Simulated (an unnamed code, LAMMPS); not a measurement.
## Glassy 78SiO2-12MgO-6K2O-4TiO2 (mol %) (147 atoms): a reference run and its variants

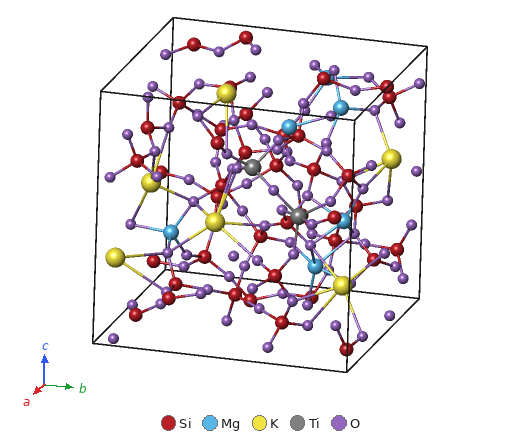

The cell (silicon red, magnesium blue, potassium yellow, titanium grey, oxygen purple). Bonds to atoms that aren't drawn are left out. Some periodic images of atoms are drawn too.

Density of this cell: 2.43 g/cm³. The cell holds 147 atoms: 40 Si, 6 Mg, 6 K, 2 Ti and 93 O. Its edges and angles: a = 12.817 Å, b = 12.817 Å, c = 12.817 Å, α = 90.0°, β = 90.0°, γ = 90.0°. 147 atoms (40 Si, 6 Mg, 6 K, 2 Ti, 93 O) placed at random at 2.37 g/cm³, melted at 4000 K for 10 ps at fixed volume with the Morse and Coulomb pair potential with partial charges (Pedone, Malavasi, Menziani, Cormack and Segre, J. Phys. Chem. B 110, 11780 (2006)). Quenched from 4000 K to 300 K at 50 K/ps and fixed volume, held 10 ps at zero pressure.

Geometry: as built.

Reference run: Kohn-Sham DFT, PBE, PAW (set soft_2), plane waves (unnamed code), cutoff 420 eV, Γ point, gaussian smearing of 0.05 eV.

| Quantity | Value |
| --- | --- |
| r.m.s. force component | 1.356 eV/Å |
| pressure | 5.073 GPa |
| gap (highest filled to lowest empty level) | 2.12 eV |
| SCF cycles | 11 |
| time | 13 s on 8 threads of AMD EPYC 9R45, shared host |

Variants, in no order:
A. functional r2SCAN (500 eV)
B. functional BLYP
C. cutoff 600 eV

**Question.** Rank the variants by how far their forces lie from the reference's, least first.

C, B, A.

```csv
variant,"Δ force, r.m.s. (meV/Å)",share of r.m.s. force (%)
C. cutoff 600 eV,0.6,0.0443
B. functional BLYP,40.8,3.01
A. functional r2SCAN (500 eV),134,9.89
```

[Logs are printed without paths, hosts, clocks, repeated set-up lines and the standing remarks that a program may print on its own settings, such as how far it seeks lower states.]

[Hosts, paths, dates, database ids (printed as entryN), source tags and the programs' standing remarks are cut or masked in the printed files.]
